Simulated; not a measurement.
## Electronic structure of YbMn$_{2}$Sb$_{2}$ in real space

Input

```
crystal:
  lattice:
    - [4.522, 0.0, 0.0]
    - [-2.261, 3.9161668759, 0.0]
    - [0.0, 0.0, 7.439]
  atoms:
    - { symbol: Yb, position: [0.0, 0.0, 0.0], spin: 1.0 }
    - { symbol: Sb, position: [0.6666666667, 0.3333333333, 0.74] }
    - { symbol: Sb, position: [0.3333333333, 0.6666666667, 0.26] }
    - { symbol: Mn, position: [0.6666666667, 0.3333333333, 0.38], spin: 4.0 }
    - { symbol: Mn, position: [0.3333333333, 0.6666666667, 0.62], spin: 4.0 }
hamiltonian:
  xc: pbe
  pseudopotentials: { kind: paw }
magnetization:
  spin_polarized: true
kpoints:
  mp_grid: { grid: [7, 7, 4] }
scf:
  occupations: { method: gaussian, width: 0.014 }
output:
  forces: true
  stress: true
  eigenvalues: true
  write_density: true
  write_potential: true
  elf: true
  volumetric_format: npy
```

Run with:

```sh
dft run input.yaml --threads 2 --pin off --max-ram 5632MiB --backend cpu --events-out ev --progress --plain --runs-dir out
```

Below, planes, directions and counts refer to the conventional cell (a = 4.52 Å, b = 4.52 Å, c = 7.44 Å, α = 90.00°, β = 90.00°, γ = 120.00°).

Space group P-3m1; not relaxed (largest force 0.6 eV/Å); the SCF solution may not be the lowest one; no Hubbard U on the f states and no spin–orbit coupling; the program warned that another magnetic order may lie lower; spin-polarised.

All numbers below come from Kohn-Sham DFT of a periodic cell, PBE, built-in PAW.

The density is the valence pseudo-density of a PAW calculation; it isn't the true density close to the nuclei.

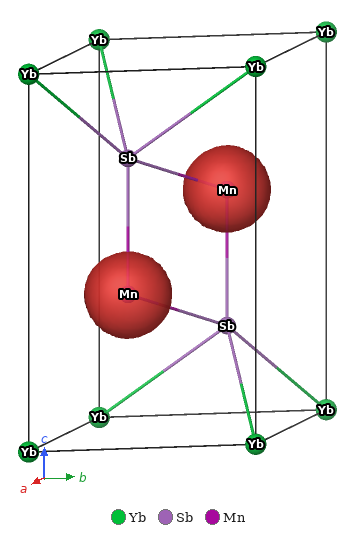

Figure 1. Isosurface of the spin density (up minus down) at +0.3 e/Å³ (red), seen slightly off an axis. Sticks mark near contacts.

### Which atoms carry the moments, and with what signs?

The spin density sits on Mn: +3.9 μB (×2) in one cell of 5 atoms, with smaller moments on other sites: Yb (up to +0.08 μB): parallel moments (a ferromagnetic arrangement) in this solution. The cell of the calculation (5 atoms) carries 8.7 μB of net spin moment.

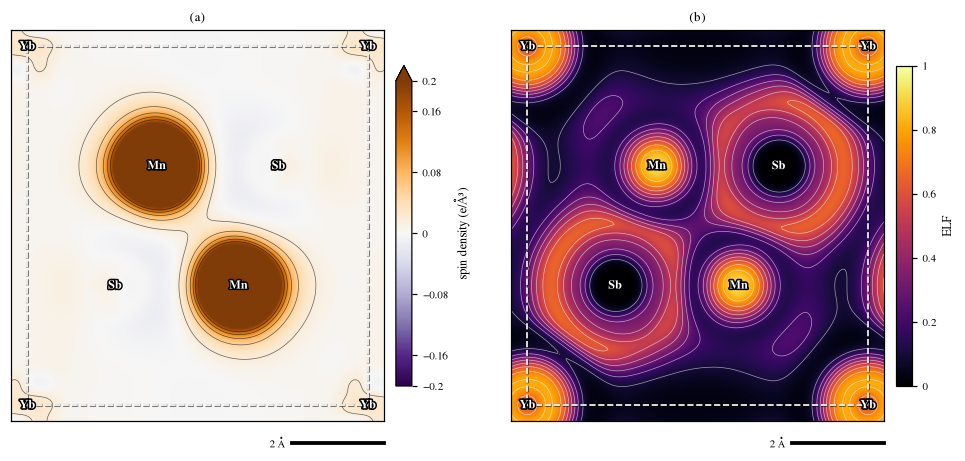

Figure 2. (a) spin density; (b) ELF on the (110) plane of the conventional cell.

### What do the fields say about this system?

- Atoms in the plane: Yb, Sb and Mn.
- Mn–Sb (2.68 Å): the ELF reaches about 0.50 near the midpoint.
- Yb–Sb (3.25 Å): the ELF peaks at about 0.65 in the valence shell of Sb, 1.4 Å from its nucleus, and drops to about 0.10 between the two atoms.
- Mn–Sb (2.76 Å): the ELF reaches about 0.55 near the midpoint.
- The features right at Yb and Mn lie inside the PAW spheres, where the map follows smoothed inner orbitals and isn't to be read closely.

Run time: the PBE single point behind this (5 atoms in its input) took 11 s (wall time) on 2 threads of AMD EPYC 9R45 (Zen 5), with a peak memory of 0.7 GiB. The host was shared, so the time is rough. The program was a development build.
